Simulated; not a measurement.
# C2H8F2In2O2: one molecule under many settings

Aim: run C2H8F2In2O2 under a spread of inputs, and see what each costs and gives.

The runs use an electronic-structure code, Gaussian basis; the settings change from run to run.

## 1. The geometry

The geometry comes from an earlier relaxation with PBE0-D4 in a triple-zeta def2 set; it is a stationary point, not always the lowest conformer. In takes a core potential in def2 sets; no spin-orbit term is included.

SMILES `C[O+]1[In@H-]([F])[O+](C)[In@@H-]1[F]`, 16 atoms, charge 0, spin multiplicity 1.

Atoms are counted from 1 here; the program's logs count them from 0.

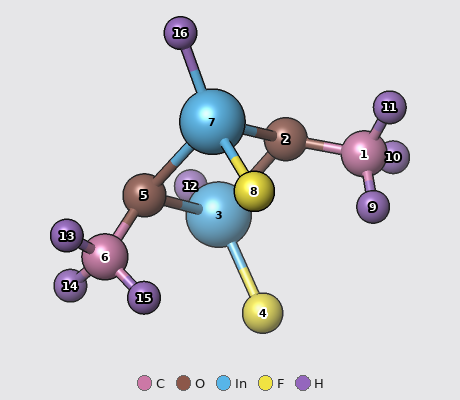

The geometry (carbon pink, oxygen brown, indium blue, fluorine yellow, hydrogen purple); atoms are numbered from 1 in the order of the file.

## 2. revPBE0/STO-3G

This run has unrestricted orbitals, D3(BJ) with three-body dispersion, relativity set to scalar.

Contents of in.yaml:

```yaml
crystal:
  periodic: [false, false, false]
  atoms:
    - {symbol: C, position_ang: [0.916191, -2.165952, -0.887896]}
    - {symbol: O, position_ang: [0.923528, -1.155053, 0.113081]}
    - {symbol: In, position_ang: [1.466352, 0.846025, -0.381417]}
    - {symbol: F, position_ang: [0.726621, 1.038658, -2.179828]}
    - {symbol: O, position_ang: [-0.242196, 1.195151, 0.844411]}
    - {symbol: C, position_ang: [-1.224346, 2.147668, 0.454546]}
    - {symbol: In, position_ang: [-0.808173, -0.807375, 1.306496]}
    - {symbol: F, position_ang: [-2.255465, -1.127928, 0.033281]}
    - {symbol: H, position_ang: [0.182709, -1.949719, -1.668697]}
    - {symbol: H, position_ang: [1.907273, -2.243116, -1.343554]}
    - {symbol: H, position_ang: [0.678699, -3.132996, -0.435961]}
    - {symbol: H, position_ang: [2.964737, 1.426897, 0.141613]}
    - {symbol: H, position_ang: [-1.983265, 2.238324, 1.236635]}
    - {symbol: H, position_ang: [-0.758216, 3.128316, 0.324490]}
    - {symbol: H, position_ang: [-1.711196, 1.859687, -0.480567]}
    - {symbol: H, position_ang: [-0.783252, -1.298597, 2.923348]}
basis:
  gaussian: {orbitals: STO-3G}
magnetization: {spin_polarized: true, initial_magnetization: 0}
hamiltonian: {xc: {name: revPBE0}, dispersion: d3bjatm, pseudopotentials: {relativity: scalar}}
output: {forces: true}
```

Run with:

```console
$ dft run in.yaml --threads 2 --pin off --events-out ev --progress --plain --max-ram 32768MiB --backend cpu
```

Log (excerpt; [...] marks lines left out):

```text
Functional definition: revPBE0
  name "revPBE0"
  cite "Zhang & Yang, Phys. Rev. Lett. 80, 890 (1998) doi:10.1103/PhysRevLett.80.890"
  cite "Adamo & Barone, J. Chem. Phys. 110, 6158 (1999) doi:10.1063/1.478522"
  cite "Perdew, Burke & Ernzerhof, Phys. Rev. Lett. 77, 3865 (1996) doi:10.1103/PhysRevLett.77.3865"
[...]
1296 factors; integrals over basis functions are off by at most 9.1e-5 eV
[...]
mean field -326194.56420103 eV, -11987.4291317710 hartree, gradient 2.0e-5 eV, S^2 0.000000; 0 other end points of the search recorded, 0 dependent functions left out
[...]
reference -326194.56422996 eV, -11987.4291328341 hartree; 76, 76 occupied and 16, 16 virtual orbitals, 1296 factors
Total energy: -326195.37451806 eV, -11987.4589103727 hartree
Relativity: scalar
Atom 0 at     0.916191    -2.165952    -0.887896 Å, force    -0.025128    -0.014823    -0.045342 eV/Å
Atom 1 at     0.923528    -1.155053     0.113081 Å, force    -0.412618     2.149785     1.551535 eV/Å
Atom 2 at     1.466352     0.846025    -0.381417 Å, force     0.462914     0.331813    -0.324759 eV/Å
Atom 3 at     0.726621     1.038658    -2.179828 Å, force     0.412554    -0.233029     1.405990 eV/Å
Atom 4 at    -0.242196     1.195151     0.844411 Å, force     1.684437    -2.075701     0.236956 eV/Å
Atom 5 at    -1.224346     2.147668     0.454546 Å, force    -0.035455     0.013151    -0.038612 eV/Å
Atom 6 at    -0.808173    -0.807375     1.306496 Å, force    -0.444662    -0.328910     0.349596 eV/Å
Atom 7 at    -2.255465    -1.127928     0.033281 Å, force     1.182866     0.325959     0.834134 eV/Å
Atom 8 at     0.182709    -1.949719    -1.668697 Å, force    -0.444546    -0.113348    -0.713132 eV/Å
Atom 9 at     1.907273    -2.243116    -1.343554 Å, force     0.496823    -0.134805    -0.399509 eV/Å
Atom 10 at     0.678699    -3.132996    -0.435961 Å, force    -0.173230    -0.620152     0.095904 eV/Å
Atom 11 at     2.964737     1.426897     0.141613 Å, force    -1.923066    -0.814271    -0.450855 eV/Å
Atom 12 at    -1.983265     2.238324     1.236635 Å, force    -0.545855     0.131329     0.330147 eV/Å
Atom 13 at    -0.758216     3.128316     0.324490 Å, force     0.123066     0.616478    -0.166567 eV/Å
Atom 14 at    -1.711196     1.859687    -0.480567 Å, force    -0.531485     0.055561    -0.658407 eV/Å
Atom 15 at    -0.783252    -1.298597     2.923348 Å, force     0.173385     0.710967    -2.007078 eV/Å
Dipole moment:     0.104004     0.005779     0.145859 e Å
```

Run time: 11 s. Hardware: 2 threads, shared host.

Largest force 2.684 eV/Å, dipole 0.86 D, ⟨S²⟩ 0.000.

## 3. r2SCANh/def2-mTZVPP

Set apart from the defaults: coordinates scaled by 0.96, D3(BJ) dispersion.

Contents of in.yaml:

```yaml
crystal:
  periodic: [false, false, false]
  atoms:
    - {symbol: C, position_ang: [0.879543, -2.079314, -0.852380]}
    - {symbol: O, position_ang: [0.886587, -1.108851, 0.108558]}
    - {symbol: In, position_ang: [1.407698, 0.812184, -0.366160]}
    - {symbol: F, position_ang: [0.697556, 0.997112, -2.092635]}
    - {symbol: O, position_ang: [-0.232509, 1.147345, 0.810634]}
    - {symbol: C, position_ang: [-1.175372, 2.061761, 0.436364]}
    - {symbol: In, position_ang: [-0.775846, -0.775080, 1.254236]}
    - {symbol: F, position_ang: [-2.165246, -1.082811, 0.031949]}
    - {symbol: H, position_ang: [0.175401, -1.871730, -1.601949]}
    - {symbol: H, position_ang: [1.830982, -2.153391, -1.289812]}
    - {symbol: H, position_ang: [0.651551, -3.007677, -0.418523]}
    - {symbol: H, position_ang: [2.846147, 1.369821, 0.135948]}
    - {symbol: H, position_ang: [-1.903934, 2.148791, 1.187170]}
    - {symbol: H, position_ang: [-0.727887, 3.003183, 0.311510]}
    - {symbol: H, position_ang: [-1.642748, 1.785299, -0.461344]}
    - {symbol: H, position_ang: [-0.751922, -1.246653, 2.806414]}
basis:
  gaussian: {orbitals: def2-mTZVPP}
hamiltonian: {xc: {name: r2SCANh}, dispersion: d3bj}
output: {forces: true}
```

The command is unchanged.

Log (excerpt; [...] marks lines left out):

```text
Warning: the engine holds no damping parameters fitted to this dispersion correction and functional, so the run takes those fitted to r2scanh beside the three-body term, which d3bj leaves out (hamiltonian.dispersion, under Limitations)
Functional definition: r2SCANh
  name "r2SCANh"
  cite "Bursch, Neugebauer, Ehlert & Grimme, J. Chem. Phys. 156, 134105 (2022) doi:10.1063/5.0086040"
  cite "Furness, Kaplan, Ning, Perdew & Sun, J. Phys. Chem. Lett. 11, 8208 (2020) doi:10.1021/acs.jpclett.0c02405"
  cite "Furness, Kaplan, Ning, Perdew & Sun, J. Phys. Chem. Lett. 11, 9248 (2020) doi:10.1021/acs.jpclett.0c03077"
  parent r2scan
[...]
2166 factors; their error is unknown
[...]
mean field -22083.90575843 eV, -811.5685676134 hartree, gradient 8.9e-6 eV, S^2 0.000000; 0 other end points of the search recorded, 0 dependent functions left out
[...]
reference -22083.90578554 eV, -811.5685686096 hartree; 48, 48 occupied and 198, 198 virtual orbitals, 2166 factors
[...]
Atom 5 at    -1.175372     2.061761     0.436364 Å, force    -0.437953     0.472725    -0.128503 eV/Å
Atom 6 at    -0.775846    -0.775080     1.254236 Å, force     0.266619    -0.453114     1.879519 eV/Å
Atom 7 at    -2.165246    -1.082811     0.031949 Å, force    -1.787087    -0.380370    -1.623342 eV/Å
Atom 8 at     0.175401    -1.871730    -1.601949 Å, force    -1.118131     0.244124    -1.273895 eV/Å
Atom 9 at     1.830982    -2.153391    -1.289812 Å, force     1.486571    -0.226150    -0.789007 eV/Å
Atom 10 at     0.651551    -3.007677    -0.418523 Å, force    -0.354150    -1.559232     0.570911 eV/Å
Atom 11 at     2.846147     1.369821     0.135948 Å, force     0.923303     0.359628     0.316010 eV/Å
Atom 12 at    -1.903934     2.148791     1.187170 Å, force    -1.242457     0.239799     1.131876 eV/Å
Atom 13 at    -0.727887     3.003183     0.311510 Å, force     0.593437     1.572808    -0.234108 eV/Å
Atom 14 at    -1.642748     1.785299    -0.461344 Å, force    -0.824768    -0.358702    -1.457268 eV/Å
Atom 15 at    -0.751922    -1.246653     2.806414 Å, force     0.009584    -0.305085     0.994310 eV/Å
Dipole moment:     0.389539     0.022438     0.546806 e Å
```

Wall time 27 s (2 threads, shared host); peak memory 1.2 GiB.

Largest force 2.444 eV/Å, dipole 3.23 D.

## 4. BLYP/ANO-RCC-VTZP

This run has charge -1, multiplicity 2, D3(BJ) with three-body dispersion.

Contents of in.yaml:

```yaml
crystal:
  periodic: [false, false, false]
  atoms:
    - {symbol: C, position_ang: [0.916191, -2.165952, -0.887896]}
    - {symbol: O, position_ang: [0.923528, -1.155053, 0.113081]}
    - {symbol: In, position_ang: [1.466352, 0.846025, -0.381417]}
    - {symbol: F, position_ang: [0.726621, 1.038658, -2.179828]}
    - {symbol: O, position_ang: [-0.242196, 1.195151, 0.844411]}
    - {symbol: C, position_ang: [-1.224346, 2.147668, 0.454546]}
    - {symbol: In, position_ang: [-0.808173, -0.807375, 1.306496]}
    - {symbol: F, position_ang: [-2.255465, -1.127928, 0.033281]}
    - {symbol: H, position_ang: [0.182709, -1.949719, -1.668697]}
    - {symbol: H, position_ang: [1.907273, -2.243116, -1.343554]}
    - {symbol: H, position_ang: [0.678699, -3.132996, -0.435961]}
    - {symbol: H, position_ang: [2.964737, 1.426897, 0.141613]}
    - {symbol: H, position_ang: [-1.983265, 2.238324, 1.236635]}
    - {symbol: H, position_ang: [-0.758216, 3.128316, 0.324490]}
    - {symbol: H, position_ang: [-1.711196, 1.859687, -0.480567]}
    - {symbol: H, position_ang: [-0.783252, -1.298597, 2.923348]}
basis:
  gaussian: {orbitals: ANO-RCC-VTZP}
total_charge: -1
magnetization: {spin_polarized: true, initial_magnetization: 1}
hamiltonian: {xc: {name: BLYP}, dispersion: d3bjatm}
output: {forces: true}
```

Run with:

```console
$ dft run in.yaml --threads 2 --pin off --events-out ev --progress --plain --max-ram 32768MiB --backend cuda --devices 0, --max-vram 18GiB
```

Log (excerpt; [...] marks lines left out):

```text
Functional definition: BLYP
  name "BLYP"
  cite "Becke, Phys. Rev. A 38, 3098 (1988) doi:10.1103/PhysRevA.38.3098"
  cite "Lee, Yang & Parr, Phys. Rev. B 37, 785 (1988) doi:10.1103/PhysRevB.37.785"
[...]
2988 factors; their error is unknown
[...]
mean field -331814.11055415 eV, -12193.9436511828 hartree, gradient 5.7e-6 eV, S^2 0.751412; 8 other end points of the search recorded, 0 dependent functions left out
[...]
reference -331814.11100590 eV, -12193.9436677844 hartree; 77, 76 occupied and 351, 352 virtual orbitals, 2988 factors
Total energy: -331814.98748215 eV, -12193.9758776924 hartree
Relativity: scalar
Atom 0 at     0.916191    -2.165952    -0.887896 Å, force     0.047964    -0.343745    -0.271549 eV/Å
Atom 1 at     0.923528    -1.155053     0.113081 Å, force     0.652547    -0.639589     0.253447 eV/Å
[...]
Atom 6 at    -0.808173    -0.807375     1.306496 Å, force     0.154914    -0.108097     0.584608 eV/Å
Atom 7 at    -2.255465    -1.127928     0.033281 Å, force    -1.526244    -0.399573    -1.143351 eV/Å
Atom 8 at     0.182709    -1.949719    -1.668697 Å, force    -0.128016     0.017017    -0.156647 eV/Å
Atom 9 at     1.907273    -2.243116    -1.343554 Å, force     0.182298    -0.011614    -0.133709 eV/Å
Atom 10 at     0.678699    -3.132996    -0.435961 Å, force    -0.080982    -0.202020     0.061197 eV/Å
Atom 11 at     2.964737     1.426897     0.141613 Å, force     1.248687     0.476097     0.463891 eV/Å
Atom 12 at    -1.983265     2.238324     1.236635 Å, force    -0.186713     0.011004     0.127164 eV/Å
Atom 13 at    -0.758216     3.128316     0.324490 Å, force     0.076374     0.201366    -0.067623 eV/Å
Atom 14 at    -1.711196     1.859687    -0.480567 Å, force    -0.105227    -0.031031    -0.170704 eV/Å
Atom 15 at    -0.783252    -1.298597     2.923348 Å, force     0.046185    -0.398465     1.356804 eV/Å
Dipole moment:     0.363100     0.022382     0.510719 e Å
```

Run time: 41 s. Hardware: 1 × H100 (card shared with other runs) with 2 threads, shared host; peak host memory 1.4 GiB.

Largest force 1.948 eV/Å, ⟨S²⟩ 0.751.

## 5. HSE06/x2c-TZVPPall

Options: finite nuclei, D4 dispersion, relativity set to scalar.

Edit in.yaml of step 4 so:

```diff
@@ -20,6 +20,3 @@
 basis:
-  gaussian: {orbitals: ANO-RCC-VTZP}
-total_charge: -1
-magnetization: {spin_polarized: true, initial_magnetization: 1}
-hamiltonian: {xc: {name: BLYP}, dispersion: d3bjatm}
-output: {forces: true}
+  gaussian: {orbitals: x2c-TZVPPall, nuclear_model: gaussian}
+hamiltonian: {xc: {name: HSE06}, dispersion: d4, pseudopotentials: {relativity: scalar}}
```

The command is unchanged.

Log (excerpt; [...] marks lines left out):

```text
Functional definition: HSE06
  name "HSE06"
  cite "Heyd, Scuseria & Ernzerhof, J. Chem. Phys. 118, 8207 (2003) doi:10.1063/1.1564060"
  cite "Krukau, Vydrov, Izmaylov & Scuseria, J. Chem. Phys. 125, 224106 (2006) doi:10.1063/1.2404663"
  cite "Heyd & Scuseria, J. Chem. Phys. 120, 7274 (2004) doi:10.1063/1.1668634"
  cite "Ernzerhof & Perdew, J. Chem. Phys. 109, 3313 (1998) doi:10.1063/1.476928"
  cite "Perdew, Burke & Ernzerhof, Phys. Rev. Lett. 77, 3865 (1996) doi:10.1103/PhysRevLett.77.3865"
  parent pbe
[...]
  # The whole range is PBE's own exchange, as in plane waves. The composition of these papers is wPBEh.
[...]
2810 factors; their error is unknown
159 factors; integrals over basis functions are off by at most 2.5e-7 eV
[...]
mean field -331775.50653975 eV, -12192.5249798206 hartree, gradient 8.5e-5 eV, S^2 0.000000; 0 other end points of the search recorded, 0 dependent functions left out
reference -331775.50660101 eV, -12192.5249820716 hartree; 76, 76 occupied and 342, 342 virtual orbitals, 2810 factors
Total energy: -331775.86435060 eV, -12192.5381291264 hartree
Relativity: scalar
```

It took 7 s on 1 × H100 (card shared with other runs) with 2 threads, shared host; peak host memory 0.96 GiB.

## 6. revPBE0/def2-SVPD

Options: unrestricted orbitals, density fitting with def2-universal-jkfit, the search for lower states set to off.

Edit in.yaml of step 5 so:

```diff
@@ -20,3 +20,6 @@
 basis:
-  gaussian: {orbitals: x2c-TZVPPall, nuclear_model: gaussian}
-hamiltonian: {xc: {name: HSE06}, dispersion: d4, pseudopotentials: {relativity: scalar}}
+  gaussian: {orbitals: def2-SVPD, fitting: {mean_field: def2-universal-jkfit}}
+magnetization: {spin_polarized: true, initial_magnetization: 0}
+hamiltonian: {xc: {name: revPBE0}}
+scf: {lower_state_search: off}
+output: {forces: true}
```

Run with:

```console
$ dft run in.yaml --threads 2 --pin off --events-out ev --progress --plain --max-ram 32768MiB --backend cpu
```

Log (excerpt; [...] marks lines left out):

```text
Functional definition: revPBE0
  name "revPBE0"
  cite "Zhang & Yang, Phys. Rev. Lett. 80, 890 (1998) doi:10.1103/PhysRevLett.80.890"
  cite "Adamo & Barone, J. Chem. Phys. 110, 6158 (1999) doi:10.1063/1.478522"
  cite "Perdew, Burke & Ernzerhof, Phys. Rev. Lett. 77, 3865 (1996) doi:10.1103/PhysRevLett.77.3865"
[...]
1038 factors; integrals over basis functions are off by at most 3.2e-1 eV
[...]
mean field -22070.80665735 eV, -811.0871845276 hartree, gradient 2.0e-6 eV, S^2 0.000000; 0 other end points of the search recorded, 0 dependent functions left out
[...]
reference -22070.80672533 eV, -811.0871870258 hartree; 48, 48 occupied and 212, 212 virtual orbitals, 1038 factors
Total energy: -22070.80672533 eV, -811.0871870258 hartree
Atom 0 at     0.916191    -2.165952    -0.887896 Å, force     0.035952     0.091105     0.138813 eV/Å
[...]
Atom 8 at     0.182709    -1.949719    -1.668697 Å, force    -0.170702     0.042999    -0.188638 eV/Å
Atom 9 at     1.907273    -2.243116    -1.343554 Å, force     0.223232    -0.027001    -0.112570 eV/Å
Atom 10 at     0.678699    -3.132996    -0.435961 Å, force    -0.053735    -0.227483     0.092044 eV/Å
Atom 11 at     2.964737     1.426897     0.141613 Å, force     0.109270     0.043266     0.034466 eV/Å
Atom 12 at    -1.983265     2.238324     1.236635 Å, force    -0.180841     0.029047     0.171800 eV/Å
Atom 13 at    -0.758216     3.128316     0.324490 Å, force     0.095670     0.229357    -0.033275 eV/Å
Atom 14 at    -1.711196     1.859687    -0.480567 Å, force    -0.120407    -0.060409    -0.220014 eV/Å
Atom 15 at    -0.783252    -1.298597     2.923348 Å, force    -0.001547    -0.037247     0.116717 eV/Å
Dipole moment:     0.470849     0.027177     0.661000 e Å
Checks for a lower state left out: stability, starts, cluster_reference, orbital_swaps, neighbouring_geometries, increment
```

Wall time 19 s (2 threads, shared host).

Largest force 0.722 eV/Å, dipole 3.90 D, ⟨S²⟩ 0.000.

## 7. wB97X/def2-TZVP

Set apart from the defaults: coordinates scaled by 0.92.

Contents of in.yaml:

```yaml
crystal:
  periodic: [false, false, false]
  atoms:
    - {symbol: C, position_ang: [0.842896, -1.992676, -0.816864]}
    - {symbol: O, position_ang: [0.849646, -1.062649, 0.104035]}
    - {symbol: In, position_ang: [1.349044, 0.778343, -0.350904]}
    - {symbol: F, position_ang: [0.668491, 0.955566, -2.005442]}
    - {symbol: O, position_ang: [-0.222821, 1.099539, 0.776858]}
    - {symbol: C, position_ang: [-1.126398, 1.975854, 0.418182]}
    - {symbol: In, position_ang: [-0.743519, -0.742785, 1.201977]}
    - {symbol: F, position_ang: [-2.075028, -1.037694, 0.030618]}
    - {symbol: H, position_ang: [0.168093, -1.793741, -1.535201]}
    - {symbol: H, position_ang: [1.754691, -2.063666, -1.236069]}
    - {symbol: H, position_ang: [0.624403, -2.882357, -0.401084]}
    - {symbol: H, position_ang: [2.727558, 1.312745, 0.130284]}
    - {symbol: H, position_ang: [-1.824604, 2.059258, 1.137704]}
    - {symbol: H, position_ang: [-0.697559, 2.878051, 0.298530]}
    - {symbol: H, position_ang: [-1.574300, 1.710912, -0.442122]}
    - {symbol: H, position_ang: [-0.720592, -1.194709, 2.689480]}
basis:
  gaussian: {orbitals: def2-TZVP}
hamiltonian: {xc: {name: wB97X}}
```

Run with:

```console
$ dft run in.yaml --threads 2 --pin off --events-out ev --progress --plain --max-ram 32768MiB --backend cuda --devices 0, --max-vram 18GiB
```

Log (excerpt; [...] marks lines left out):

```text
Functional definition: wB97X
  name "wB97X"
  cite "Chai & Head-Gordon, J. Chem. Phys. 128, 084106 (2008) doi:10.1063/1.2834918"
  cite "Becke, J. Chem. Phys. 107, 8554 (1997) doi:10.1063/1.475007"
[...]
  # The coefficients of nought are those of the uniform gas.
[...]
      + exact_x_lr(omega)
[...]
      + integral(e_c_pw_opposite_spin*poly(b97_u_opposite, 1, cos1, cos2, cos3, cos4))
2200 factors; their error is unknown
522 factors; integrals over basis functions are off by at most 6.8e-6 eV
[...]
mean field -22084.19399557 eV, -811.5791601331 hartree, gradient 6.6e-5 eV, S^2 0.000000; 0 other end points of the search recorded, 0 dependent functions left out
reference -22084.19393605 eV, -811.5791579455 hartree; 48, 48 occupied and 286, 286 virtual orbitals, 2200 factors
Total energy: -22084.19393605 eV, -811.5791579455 hartree
```

Wall time 11 s (1 × H100 (card shared with other runs) with 2 threads, shared host); peak host memory 0.96 GiB.

## 8. PBE0/ANO-RCC-VTZP

This run has charge -1, multiplicity 2, D3(BJ) with three-body dispersion.

Contents of in.yaml:

```yaml
crystal:
  periodic: [false, false, false]
  atoms:
    - {symbol: C, position_ang: [0.916191, -2.165952, -0.887896]}
    - {symbol: O, position_ang: [0.923528, -1.155053, 0.113081]}
    - {symbol: In, position_ang: [1.466352, 0.846025, -0.381417]}
    - {symbol: F, position_ang: [0.726621, 1.038658, -2.179828]}
    - {symbol: O, position_ang: [-0.242196, 1.195151, 0.844411]}
    - {symbol: C, position_ang: [-1.224346, 2.147668, 0.454546]}
    - {symbol: In, position_ang: [-0.808173, -0.807375, 1.306496]}
    - {symbol: F, position_ang: [-2.255465, -1.127928, 0.033281]}
    - {symbol: H, position_ang: [0.182709, -1.949719, -1.668697]}
    - {symbol: H, position_ang: [1.907273, -2.243116, -1.343554]}
    - {symbol: H, position_ang: [0.678699, -3.132996, -0.435961]}
    - {symbol: H, position_ang: [2.964737, 1.426897, 0.141613]}
    - {symbol: H, position_ang: [-1.983265, 2.238324, 1.236635]}
    - {symbol: H, position_ang: [-0.758216, 3.128316, 0.324490]}
    - {symbol: H, position_ang: [-1.711196, 1.859687, -0.480567]}
    - {symbol: H, position_ang: [-0.783252, -1.298597, 2.923348]}
basis:
  gaussian: {orbitals: ANO-RCC-VTZP}
total_charge: -1
magnetization: {spin_polarized: true, initial_magnetization: 1}
hamiltonian: {xc: {name: PBE0}, dispersion: d3bjatm}
output: {forces: true}
```

Launched as before.

Log (excerpt; [...] marks lines left out):

```text
Functional definition: PBE0
  name "PBE0"
  cite "Adamo & Barone, J. Chem. Phys. 110, 6158 (1999) doi:10.1063/1.478522"
  cite "Perdew, Burke & Ernzerhof, Phys. Rev. Lett. 77, 3865 (1996) doi:10.1103/PhysRevLett.77.3865"
  parent pbe
[...]
3310 factors; their error is unknown
[...]
mean field -331774.53437147 eV, -12192.4892532952 hartree, gradient 3.2e-7 eV, S^2 0.752993; 10 other end points of the search recorded, 0 dependent functions left out
[...]
reference -331774.53443648 eV, -12192.4892556842 hartree; 77, 76 occupied and 351, 352 virtual orbitals, 3310 factors
Total energy: -331774.90021818 eV, -12192.5026979138 hartree
Relativity: scalar
Atom 0 at     0.916191    -2.165952    -0.887896 Å, force     0.040458     0.118694     0.171462 eV/Å
Atom 1 at     0.923528    -1.155053     0.113081 Å, force     0.410617    -0.728906    -0.161191 eV/Å
[...]
Atom 6 at    -0.808173    -0.807375     1.306496 Å, force     0.174098     0.128125    -0.169296 eV/Å
Atom 7 at    -2.255465    -1.127928     0.033281 Å, force    -0.980558    -0.286385    -0.628989 eV/Å
Atom 8 at     0.182709    -1.949719    -1.668697 Å, force    -0.013239     0.002385    -0.015663 eV/Å
Atom 9 at     1.907273    -2.243116    -1.343554 Å, force     0.020227     0.004992    -0.050938 eV/Å
Atom 10 at     0.678699    -3.132996    -0.435961 Å, force    -0.039125    -0.037716    -0.006752 eV/Å
Atom 11 at     2.964737     1.426897     0.141613 Å, force     1.089172     0.427635     0.377199 eV/Å
Atom 12 at    -1.983265     2.238324     1.236635 Å, force    -0.054831    -0.006875     0.002060 eV/Å
Atom 13 at    -0.758216     3.128316     0.324490 Å, force     0.004594     0.035574    -0.041116 eV/Å
Atom 14 at    -1.711196     1.859687    -0.480567 Å, force    -0.010530    -0.004182    -0.017222 eV/Å
Atom 15 at    -0.783252    -1.298597     2.923348 Å, force     0.012031    -0.355617     1.177256 eV/Å
Dipole moment:     0.371870     0.027644     0.527412 e Å
```

Wall time 60 s (1 × H100 (card shared with other runs) with 2 threads, shared host); peak host memory 2 GiB.

Largest force 1.230 eV/Å, ⟨S²⟩ 0.753.

(Part 1 of 2 ends here.)

Hardware used for the timed runs behind this: 2 threads (processor not recorded), plus one NVIDIA H100 GPU for 5 of the runs. Some GPUs were shared, and the program was a development build.
